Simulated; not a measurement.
# Energy along a hop: V_S in CaLa₂S₄

An S vacancy in CaLa₂S₄ (I4̄2d), in a supercell of 56 atoms with charge +2. A path for an S atom between two relaxed sites was found by the nudged elastic band method with five images, the highest of which climbs to the saddle (PBEsol). Points are images; the line only guides the eye.

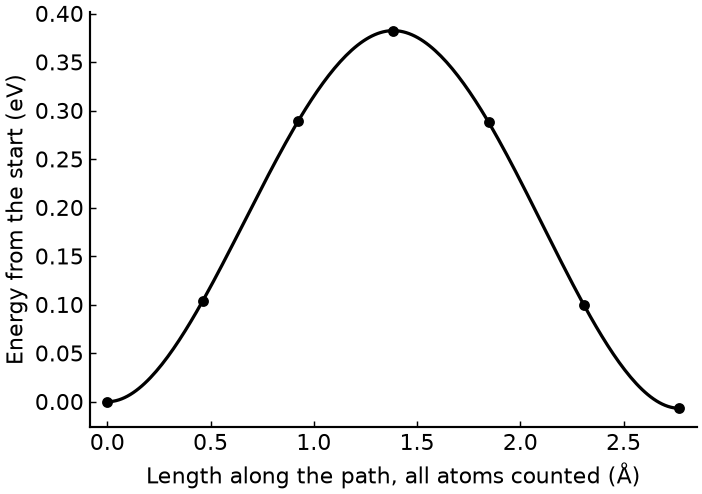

The barrier is 0.38 eV, the same both ways to within 0.01 eV. At the highest image the moving S atom is 2.70 Å from its nearest neighbour, a La atom, against 2.83 Å at the start. With an assumed attempt frequency of 10¹³ per second, that means about 1.4 × 10⁹ hops per second at 500 K. Charged cells stand in a uniform background. The host's structure is taken as given; whether CaLa₂S₄ has it at room conditions isn't tested.

Values given without a source come from calculations.

Measured cost: 18 min on 4 threads of Arm Neoverse V1, shared host (nudged elastic band, PBEsol, Ca8La16S31, 55 atoms, charge +2, k-mesh 1×1×1, cutoff 420 eV).
